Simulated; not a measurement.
# Si₂N (quartet): PBE, BLYP, r2SCAN, PBE0, B3LYP over vertical spin and charge gaps and displaced geometries, cc-pVDZ

How well do these functionals follow the top wave-function level for Si₂N (quartet) over vertical spin and charge gaps and displaced geometries?

The runs use an electronic-structure code, Gaussian basis; cc-pVDZ, all electrons in the functionals.

Plan: PBE, BLYP, r2SCAN, PBE0, B3LYP, at charge 0, quartet; charge 0, doublet; charge 0, sextet; charge 1, triplet; charge 1, quintet; displaced geometry v1; displaced geometry v2 (not every functional at every point).

40 further runs of the same task are left out: 6 for a known fault of the program, 15 that didn't finish, 19 set aside as unsound or not needed.

## (1) What is computed

The geometry is a PBE0/def2-TZVP stationary point (not a proven minimum).

3 atoms, charge 0, spin multiplicity 4.

Atoms are counted from 1 here; the program's logs count them from 0.

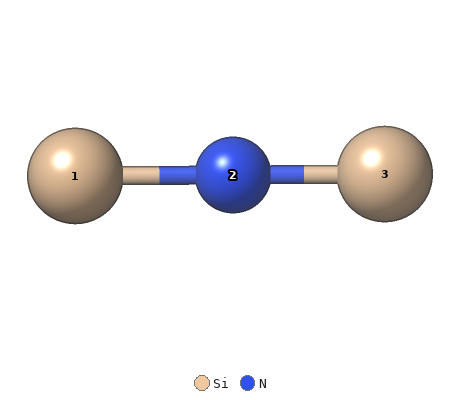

The structure; silicon light orange, nitrogen blue; atoms are numbered from 1 in the order of the file.

No dispersion term is added. B3LYP takes the VWN-RPA correlation.

The geometry shown and the zero of energy belong to the point charge 0, quartet. The yardstick, UCCSD(T), and other wave-function levels (R restricted, U unrestricted, valence and pair active spaces) come from earlier runs.

## (2) PBE, charge 0, quartet

in.yaml

```yaml
crystal:
  periodic: [false, false, false]
  atoms:
    - {symbol: Si, position_ang: [0.000000, 0.000000, 1.639800]}
    - {symbol: N, position_ang: [0.000000, 0.000000, -0.021300]}
    - {symbol: Si, position_ang: [0.000000, 0.000000, -1.618500]}
basis:
  gaussian: {orbitals: cc-pVDZ}
magnetization: {spin_polarized: true, initial_magnetization: 3}
hamiltonian: {xc: {name: PBE}}
output: {orbitals: {seedname: orbitals}}
```

Command:

```bash
$ dft run in.yaml --threads 1 --pin off --events-out ev --progress --plain --max-ram 2393MiB
```

Log, shortened:

```text
Functional definition: PBE
  name "PBE"
  cite "Perdew, Burke & Ernzerhof, Phys. Rev. Lett. 77, 3865 (1996) doi:10.1103/PhysRevLett.77.3865"
  parent pbe
[...]
506 factors; integrals over basis functions are off by at most 6.9e-4 eV
[...]
mean field -17231.13729780 eV, -633.2326160097 hartree, gradient 1.4e-5 eV, S^2 3.773338; 10 other end points of the search recorded, 0 dependent functions left out
reference -17231.13732874 eV, -633.2326171467 hartree; 19, 16 occupied and 31, 34 virtual orbitals, 506 factors
Total energy: -17231.13732874 eV, -633.2326171467 hartree
```

It took 3.5 s on 1 thread of Intel Xeon 6975P-C, shared host.

From the report: ⟨S²⟩ of the determinant 3.773 (pure quartet: 3.75).

## (3) PBE, charge 0, doublet

in.yaml: that of step 2 with these lines changed.

```diff
@@ -8,3 +8,3 @@
   gaussian: {orbitals: cc-pVDZ}
-magnetization: {spin_polarized: true, initial_magnetization: 3}
+magnetization: {spin_polarized: true, initial_magnetization: 1}
 hamiltonian: {xc: {name: PBE}}
```

Launched as before.

Log, shortened:

```text
Functional definition: PBE
  name "PBE"
  cite "Perdew, Burke & Ernzerhof, Phys. Rev. Lett. 77, 3865 (1996) doi:10.1103/PhysRevLett.77.3865"
  parent pbe
[...]
506 factors; integrals over basis functions are off by at most 6.9e-4 eV
[...]
mean field -17233.82412142 eV, -633.3313549567 hartree, gradient 7.7e-6 eV, S^2 0.759951; 2 other end points of the search recorded, 0 dependent functions left out
reference -17233.82415029 eV, -633.3313560177 hartree; 18, 17 occupied and 32, 33 virtual orbitals, 506 factors
Total energy: -17233.82415029 eV, -633.3313560177 hartree
```

It took 1.6 s on 1 thread of Intel Xeon 6975P-C, shared host.

From the report: ⟨S²⟩ of the determinant 0.760 (pure doublet: 0.75).

From charge 0, quartet: -2.687 eV.

## (4) PBE, charge 0, sextet

in.yaml: that of step 3 with these lines changed.

```diff
@@ -8,3 +8,3 @@
   gaussian: {orbitals: cc-pVDZ}
-magnetization: {spin_polarized: true, initial_magnetization: 1}
+magnetization: {spin_polarized: true, initial_magnetization: 5}
 hamiltonian: {xc: {name: PBE}}
```

Same command.

Log, shortened:

```text
Functional definition: PBE
  name "PBE"
  cite "Perdew, Burke & Ernzerhof, Phys. Rev. Lett. 77, 3865 (1996) doi:10.1103/PhysRevLett.77.3865"
  parent pbe
[...]
506 factors; integrals over basis functions are off by at most 6.9e-4 eV
[...]
mean field -17226.17652719 eV, -633.0503110525 hartree, gradient 1.2e-5 eV, S^2 8.762189; 17 other end points of the search recorded, 0 dependent functions left out
reference -17226.17655735 eV, -633.0503121608 hartree; 20, 15 occupied and 30, 35 virtual orbitals, 506 factors
Total energy: -17226.17655735 eV, -633.0503121608 hartree
```

Run time: 5.5 s. Hardware: 1 thread of Intel Xeon 6975P-C, shared host.

From the report: ⟨S²⟩ of the determinant 8.762 (pure sextet: 8.75).

From charge 0, quartet: +4.961 eV.

## (5) PBE, charge 1, triplet

in.yaml: that of step 4 with these lines changed.

```diff
@@ -8,3 +8,4 @@
   gaussian: {orbitals: cc-pVDZ}
-magnetization: {spin_polarized: true, initial_magnetization: 5}
+total_charge: 1
+magnetization: {spin_polarized: true, initial_magnetization: 2}
 hamiltonian: {xc: {name: PBE}}
```

Same command.

Log, shortened:

```text
Functional definition: PBE
  name "PBE"
  cite "Perdew, Burke & Ernzerhof, Phys. Rev. Lett. 77, 3865 (1996) doi:10.1103/PhysRevLett.77.3865"
  parent pbe
[...]
506 factors; integrals over basis functions are off by at most 6.9e-4 eV
[...]
mean field -17224.24991606 eV, -632.9795093991 hartree, gradient 1.6e-5 eV, S^2 2.011570; 10 other end points of the search recorded, 0 dependent functions left out
reference -17224.24994603 eV, -632.9795105007 hartree; 18, 16 occupied and 32, 34 virtual orbitals, 506 factors
Total energy: -17224.24994603 eV, -632.9795105007 hartree
```

Run time: 3.6 s. Hardware: 1 thread of Intel Xeon 6975P-C, shared host.

From the report: ⟨S²⟩ of the determinant 2.012 (pure triplet: 2.00).

From charge 0, quartet: +6.887 eV.

## (6) PBE, charge 1, quintet

in.yaml: that of step 5 with these lines changed.

```diff
@@ -9,3 +9,3 @@
 total_charge: 1
-magnetization: {spin_polarized: true, initial_magnetization: 2}
+magnetization: {spin_polarized: true, initial_magnetization: 4}
 hamiltonian: {xc: {name: PBE}}
```

Launched as before.

Log, shortened:

```text
Functional definition: PBE
  name "PBE"
  cite "Perdew, Burke & Ernzerhof, Phys. Rev. Lett. 77, 3865 (1996) doi:10.1103/PhysRevLett.77.3865"
  parent pbe
[...]
506 factors; integrals over basis functions are off by at most 6.9e-4 eV
[...]
mean field -17220.64373716 eV, -632.8469847691 hartree, gradient 1.5e-5 eV, S^2 6.045837; 9 other end points of the search recorded, 0 dependent functions left out
reference -17220.64376988 eV, -632.8469859715 hartree; 19, 15 occupied and 31, 35 virtual orbitals, 506 factors
Total energy: -17220.64376988 eV, -632.8469859715 hartree
```

Wall time 4.4 s (1 thread of Intel Xeon 6975P-C, shared host).

From the report: ⟨S²⟩ of the determinant 6.046 (pure quintet: 6.00).

From charge 0, quartet: +10.494 eV.

## (7) PBE, displaced geometry v1

in.yaml

```yaml
crystal:
  periodic: [false, false, false]
  atoms:
    - {symbol: Si, position_ang: [-0.015433, -0.009008, 1.661440]}
    - {symbol: N, position_ang: [-0.016266, -0.025151, -0.010813]}
    - {symbol: Si, position_ang: [0.031698, 0.034159, -1.650627]}
basis:
  gaussian: {orbitals: cc-pVDZ}
magnetization: {spin_polarized: true, initial_magnetization: 3}
hamiltonian: {xc: {name: PBE}}
output: {orbitals: {seedname: orbitals}}
```

The command is unchanged.

Log, shortened:

```text
Functional definition: PBE
  name "PBE"
  cite "Perdew, Burke & Ernzerhof, Phys. Rev. Lett. 77, 3865 (1996) doi:10.1103/PhysRevLett.77.3865"
  parent pbe
[...]
506 factors; integrals over basis functions are off by at most 6.5e-4 eV
[...]
mean field -17231.21723353 eV, -633.2355535935 hartree, gradient 8.1e-6 eV, S^2 3.776898; 8 other end points of the search recorded, 0 dependent functions left out
reference -17231.21726451 eV, -633.2355547323 hartree; 19, 16 occupied and 31, 34 virtual orbitals, 506 factors
Total energy: -17231.21726451 eV, -633.2355547323 hartree
```

Run time: 3.9 s. Hardware: 1 thread of Intel Xeon 6975P-C, shared host.

From the report: ⟨S²⟩ of the determinant 3.777 (pure quartet: 3.75).

From charge 0, quartet: -0.080 eV.

## (8) PBE, displaced geometry v2

in.yaml

```yaml
crystal:
  periodic: [false, false, false]
  atoms:
    - {symbol: Si, position_ang: [0.084376, 0.005225, 1.634798]}
    - {symbol: N, position_ang: [-0.080498, 0.013599, -0.014709]}
    - {symbol: Si, position_ang: [-0.003878, -0.018825, -1.620089]}
basis:
  gaussian: {orbitals: cc-pVDZ}
magnetization: {spin_polarized: true, initial_magnetization: 3}
hamiltonian: {xc: {name: PBE}}
output: {orbitals: {seedname: orbitals}}
```

The command is unchanged.

Log, shortened:

```text
Functional definition: PBE
  name "PBE"
  cite "Perdew, Burke & Ernzerhof, Phys. Rev. Lett. 77, 3865 (1996) doi:10.1103/PhysRevLett.77.3865"
  parent pbe
[...]
506 factors; integrals over basis functions are off by at most 6.7e-4 eV
[...]
mean field -17231.13664508 eV, -633.2325920228 hartree, gradient 3.0e-6 eV, S^2 3.774051; 8 other end points of the search recorded, 0 dependent functions left out
reference -17231.13667587 eV, -633.2325931544 hartree; 19, 16 occupied and 31, 34 virtual orbitals, 506 factors
Total energy: -17231.13667587 eV, -633.2325931544 hartree
```

Wall time 3.5 s (1 thread of Intel Xeon 6975P-C, shared host).

From the report: ⟨S²⟩ of the determinant 3.774 (pure quartet: 3.75).

From charge 0, quartet: +0.001 eV.

## (9) BLYP, charge 0, quartet

in.yaml

```yaml
crystal:
  periodic: [false, false, false]
  atoms:
    - {symbol: Si, position_ang: [0.000000, 0.000000, 1.639800]}
    - {symbol: N, position_ang: [0.000000, 0.000000, -0.021300]}
    - {symbol: Si, position_ang: [0.000000, 0.000000, -1.618500]}
basis:
  gaussian: {orbitals: cc-pVDZ}
magnetization: {spin_polarized: true, initial_magnetization: 3}
hamiltonian: {xc: {name: BLYP}}
```

Launched as before.

Log, shortened:

```text
Functional definition: BLYP
  name "BLYP"
  cite "Becke, Phys. Rev. A 38, 3098 (1988) doi:10.1103/PhysRevA.38.3098"
  cite "Lee, Yang & Parr, Phys. Rev. B 37, 785 (1988) doi:10.1103/PhysRevB.37.785"
[...]
506 factors; integrals over basis functions are off by at most 6.9e-4 eV
[...]
mean field -17240.66775282 eV, -633.5828537719 hartree, gradient 1.5e-5 eV, S^2 3.765779; 10 other end points of the search recorded, 0 dependent functions left out
reference -17240.66801658 eV, -633.5828634646 hartree; 19, 16 occupied and 31, 34 virtual orbitals, 506 factors
Total energy: -17240.66801658 eV, -633.5828634646 hartree
```

Run time: 3.3 s. Hardware: 1 thread of Intel Xeon 6975P-C, shared host.

From the report: ⟨S²⟩ of the determinant 3.766 (pure quartet: 3.75).

## (10) BLYP, charge 0, sextet

in.yaml: that of step 9 with these lines changed.

```diff
@@ -8,3 +8,3 @@
   gaussian: {orbitals: cc-pVDZ}
-magnetization: {spin_polarized: true, initial_magnetization: 3}
+magnetization: {spin_polarized: true, initial_magnetization: 5}
 hamiltonian: {xc: {name: BLYP}}
```

The command is unchanged.

Log, shortened:

```text
Functional definition: BLYP
  name "BLYP"
  cite "Becke, Phys. Rev. A 38, 3098 (1988) doi:10.1103/PhysRevA.38.3098"
  cite "Lee, Yang & Parr, Phys. Rev. B 37, 785 (1988) doi:10.1103/PhysRevB.37.785"
[...]
506 factors; integrals over basis functions are off by at most 6.9e-4 eV
[...]
mean field -17235.53523758 eV, -633.3942373155 hartree, gradient 4.2e-6 eV, S^2 8.754457; 14 other end points of the search recorded, 0 dependent functions left out
reference -17235.53549027 eV, -633.3942466020 hartree; 20, 15 occupied and 30, 35 virtual orbitals, 506 factors
Total energy: -17235.53549027 eV, -633.3942466020 hartree
```

It took 7.5 s on 1 thread of Intel Xeon 6975P-C, shared host.

From the report: ⟨S²⟩ of the determinant 8.754 (pure sextet: 8.75).

From charge 0, quartet: +5.133 eV.

## (11) r2SCAN, charge 0, quartet

in.yaml: that of step 10 with these lines changed.

```diff
@@ -8,3 +8,3 @@
   gaussian: {orbitals: cc-pVDZ}
-magnetization: {spin_polarized: true, initial_magnetization: 5}
-hamiltonian: {xc: {name: BLYP}}
+magnetization: {spin_polarized: true, initial_magnetization: 3}
+hamiltonian: {xc: {name: r2SCAN}}
```

Launched as before.

Log, shortened:

```text
Functional definition: r2SCAN
  name "r2SCAN"
  cite "Furness, Kaplan, Ning, Perdew & Sun, J. Phys. Chem. Lett. 11, 8208 (2020) doi:10.1021/acs.jpclett.0c02405"
  cite "Furness, Kaplan, Ning, Perdew & Sun, J. Phys. Chem. Lett. 11, 9248 (2020) doi:10.1021/acs.jpclett.0c03077"
  parent r2scan
[...]
506 factors; integrals over basis functions are off by at most 6.9e-4 eV
[...]
mean field -17238.46800703 eV, -633.5020146051 hartree, gradient 4.0e-5 eV, S^2 3.786521; 3 other end points of the search recorded, 0 dependent functions left out
reference -17238.46801692 eV, -633.5020149687 hartree; 19, 16 occupied and 31, 34 virtual orbitals, 506 factors
Total energy: -17238.46801692 eV, -633.5020149687 hartree
```

It took 3.7 s on 1 thread of Intel Xeon 6975P-C, shared host.

From the report: ⟨S²⟩ of the determinant 3.787 (pure quartet: 3.75).

## (12) r2SCAN, charge 0, doublet

in.yaml: that of step 11 with these lines changed.

```diff
@@ -8,3 +8,3 @@
   gaussian: {orbitals: cc-pVDZ}
-magnetization: {spin_polarized: true, initial_magnetization: 3}
+magnetization: {spin_polarized: true, initial_magnetization: 1}
 hamiltonian: {xc: {name: r2SCAN}}
```

Same command.

Log, shortened:

```text
Functional definition: r2SCAN
  name "r2SCAN"
  cite "Furness, Kaplan, Ning, Perdew & Sun, J. Phys. Chem. Lett. 11, 8208 (2020) doi:10.1021/acs.jpclett.0c02405"
  cite "Furness, Kaplan, Ning, Perdew & Sun, J. Phys. Chem. Lett. 11, 9248 (2020) doi:10.1021/acs.jpclett.0c03077"
  parent r2scan
[...]
506 factors; integrals over basis functions are off by at most 6.9e-4 eV
[...]
mean field -17241.09633312 eV, -633.5986038075 hartree, gradient 2.2e-5 eV, S^2 0.772852; 1 other end points of the search recorded, 0 dependent functions left out
reference -17241.09634267 eV, -633.5986041582 hartree; 18, 17 occupied and 32, 33 virtual orbitals, 506 factors
Total energy: -17241.09634267 eV, -633.5986041582 hartree
```

Run time: 2.7 s. Hardware: 1 thread of Intel Xeon 6975P-C, shared host.

From the report: ⟨S²⟩ of the determinant 0.773 (pure doublet: 0.75).

From charge 0, quartet: -2.628 eV.

## (13) r2SCAN, charge 0, sextet

in.yaml: that of step 12 with these lines changed.

```diff
@@ -8,3 +8,4 @@
   gaussian: {orbitals: cc-pVDZ}
-magnetization: {spin_polarized: true, initial_magnetization: 1}
+magnetization: {spin_polarized: true, initial_magnetization: 5}
 hamiltonian: {xc: {name: r2SCAN}}
+output: {forces: true}
```

Same command.

Log:

```text
Functional definition: r2SCAN
  name "r2SCAN"
  cite "Furness, Kaplan, Ning, Perdew & Sun, J. Phys. Chem. Lett. 11, 8208 (2020) doi:10.1021/acs.jpclett.0c02405"
  cite "Furness, Kaplan, Ning, Perdew & Sun, J. Phys. Chem. Lett. 11, 9248 (2020) doi:10.1021/acs.jpclett.0c03077"
  parent r2scan
  parameter k0 = 0.174
  parameter k1 = 0.065
  parameter a1 = 4.9479
  exchange = r2scan_x(k0 = k0, k1 = k1, a1 = a1)
  correlation = r2scan_c
506 factors; integrals over basis functions are off by at most 6.9e-4 eV
mean field evaluation 1: about -17222.9924 eV, gradient 4.9e1 eV
mean field evaluation 2: about -17144.2363 eV, gradient 9.8e1 eV
mean field evaluation 4: about -17233.8443 eV, gradient 3.3e0 eV
mean field evaluation 8: about -17233.9438 eV, gradient 7.8e-2 eV
mean field evaluation 16: about -17233.9438 eV, gradient 3.9e-5 eV
mean field evaluation 32: about -17233.1677 eV, gradient 6.7e-3 eV
mean field evaluation 64: about -17233.6312 eV, gradient 1.5e0 eV
mean field evaluation 96: about -17233.0901 eV, gradient 1.8e0 eV
mean field -17233.94381788 eV, -633.3357537205 hartree, gradient 1.3e-5 eV, S^2 8.799653; 12 other end points of the search recorded, 0 dependent functions left out
the calculation of the forces begins
reference -17233.94382833 eV, -633.3357541043 hartree; 20, 15 occupied and 30, 35 virtual orbitals, 506 factors
Total energy: -17233.94382833 eV, -633.3357541043 hartree
Atom 0 at     0.000000     0.000000     1.639800 Å, force    -0.000000    -0.000000    -0.136449 eV/Å
Atom 1 at     0.000000     0.000000    -0.021300 Å, force     0.000000     0.000000     2.104383 eV/Å
Atom 2 at     0.000000     0.000000    -1.618500 Å, force    -0.000000    -0.000000    -1.967934 eV/Å
Dipole moment:    -0.000000    -0.000000    -0.011578 e Å
```

It took 9.5 s on 1 thread of Intel Xeon 6975P-C, shared host.

From the report: ⟨S²⟩ of the determinant 8.800 (pure sextet: 8.75).

From charge 0, quartet: +4.524 eV.

## (14) r2SCAN, charge 1, triplet

in.yaml: that of step 13 with these lines changed.

```diff
@@ -8,4 +8,4 @@
   gaussian: {orbitals: cc-pVDZ}
-magnetization: {spin_polarized: true, initial_magnetization: 5}
+total_charge: 1
+magnetization: {spin_polarized: true, initial_magnetization: 2}
 hamiltonian: {xc: {name: r2SCAN}}
-output: {forces: true}
```

The command is unchanged.

Log, shortened:

```text
Functional definition: r2SCAN
  name "r2SCAN"
  cite "Furness, Kaplan, Ning, Perdew & Sun, J. Phys. Chem. Lett. 11, 8208 (2020) doi:10.1021/acs.jpclett.0c02405"
  cite "Furness, Kaplan, Ning, Perdew & Sun, J. Phys. Chem. Lett. 11, 9248 (2020) doi:10.1021/acs.jpclett.0c03077"
  parent r2scan
[...]
506 factors; integrals over basis functions are off by at most 6.9e-4 eV
[...]
mean field -17231.41638150 eV, -633.2428721465 hartree, gradient 4.7e-6 eV, S^2 2.022126; 12 other end points of the search recorded, 0 dependent functions left out
reference -17231.41639217 eV, -633.2428725386 hartree; 18, 16 occupied and 32, 34 virtual orbitals, 506 factors
Total energy: -17231.41639217 eV, -633.2428725386 hartree
```

Run time: 11 s. Hardware: 1 thread of Intel Xeon 6975P-C, shared host.

From the report: ⟨S²⟩ of the determinant 2.022 (pure triplet: 2.00).

From charge 0, quartet: +7.052 eV.

## (15) r2SCAN, charge 1, quintet

in.yaml: that of step 14 with these lines changed.

```diff
@@ -9,3 +9,3 @@
 total_charge: 1
-magnetization: {spin_polarized: true, initial_magnetization: 2}
+magnetization: {spin_polarized: true, initial_magnetization: 4}
 hamiltonian: {xc: {name: r2SCAN}}
```

Launched as before.

Log, shortened:

```text
Functional definition: r2SCAN
  name "r2SCAN"
  cite "Furness, Kaplan, Ning, Perdew & Sun, J. Phys. Chem. Lett. 11, 8208 (2020) doi:10.1021/acs.jpclett.0c02405"
  cite "Furness, Kaplan, Ning, Perdew & Sun, J. Phys. Chem. Lett. 11, 9248 (2020) doi:10.1021/acs.jpclett.0c03077"
  parent r2scan
[...]
506 factors; integrals over basis functions are off by at most 6.9e-4 eV
[...]
mean field -17228.36104557 eV, -633.1305906223 hartree, gradient 6.5e-5 eV, S^2 6.094251; 3 other end points of the search recorded, 0 dependent functions left out
reference -17228.36105702 eV, -633.1305910429 hartree; 19, 15 occupied and 31, 35 virtual orbitals, 506 factors
Total energy: -17228.36105702 eV, -633.1305910429 hartree
```

It took 3.5 s on 1 thread of Intel Xeon 6975P-C, shared host.

From the report: ⟨S²⟩ of the determinant 6.094 (pure quintet: 6.00).

From charge 0, quartet: +10.107 eV.

## (16) r2SCAN, displaced geometry v1

in.yaml

```yaml
crystal:
  periodic: [false, false, false]
  atoms:
    - {symbol: Si, position_ang: [-0.015433, -0.009008, 1.661440]}
    - {symbol: N, position_ang: [-0.016266, -0.025151, -0.010813]}
    - {symbol: Si, position_ang: [0.031698, 0.034159, -1.650627]}
basis:
  gaussian: {orbitals: cc-pVDZ}
magnetization: {spin_polarized: true, initial_magnetization: 3}
hamiltonian: {xc: {name: r2SCAN}}
output: {forces: true}
```

Same command.

Log:

```text
Functional definition: r2SCAN
  name "r2SCAN"
  cite "Furness, Kaplan, Ning, Perdew & Sun, J. Phys. Chem. Lett. 11, 8208 (2020) doi:10.1021/acs.jpclett.0c02405"
  cite "Furness, Kaplan, Ning, Perdew & Sun, J. Phys. Chem. Lett. 11, 9248 (2020) doi:10.1021/acs.jpclett.0c03077"
  parent r2scan
  parameter k0 = 0.174
  parameter k1 = 0.065
  parameter a1 = 4.9479
  exchange = r2scan_x(k0 = k0, k1 = k1, a1 = a1)
  correlation = r2scan_c
506 factors; integrals over basis functions are off by at most 6.5e-4 eV
mean field evaluation 1: about -17228.3747 eV, gradient 4.7e1 eV
mean field evaluation 2: about -17153.6039 eV, gradient 1.0e2 eV
mean field evaluation 4: about -17228.8805 eV, gradient 2.8e1 eV
mean field evaluation 8: about -17238.4684 eV, gradient 3.3e-1 eV
mean field evaluation 16: about -17238.5008 eV, gradient 8.5e-2 eV
mean field evaluation 32: about -17237.3049 eV, gradient 9.7e-4 eV
mean field evaluation 64: about -17237.9984 eV, gradient 8.2e0 eV
mean field -17238.50103238 eV, -633.5032282645 hartree, gradient 3.0e-5 eV, S^2 3.795803; 8 other end points of the search recorded, 0 dependent functions left out
the calculation of the forces begins
reference -17238.50104230 eV, -633.5032286288 hartree; 19, 16 occupied and 31, 34 virtual orbitals, 506 factors
Total energy: -17238.50104230 eV, -633.5032286288 hartree
Atom 0 at    -0.015433    -0.009008     1.661440 Å, force    -0.029360    -0.043138     0.234879 eV/Å
Atom 1 at    -0.016266    -0.025151    -0.010813 Å, force     0.062541     0.093300    -0.341568 eV/Å
Atom 2 at     0.031698     0.034159    -1.650627 Å, force    -0.033181    -0.050162     0.106689 eV/Å
Dipole moment:     0.012059     0.019447     0.098152 e Å
```

It took 10 s on 1 thread of Intel Xeon 6975P-C, shared host.

From the report: ⟨S²⟩ of the determinant 3.796 (pure quartet: 3.75).

From charge 0, quartet: -0.033 eV.

(Continued in part 2 of 3.)
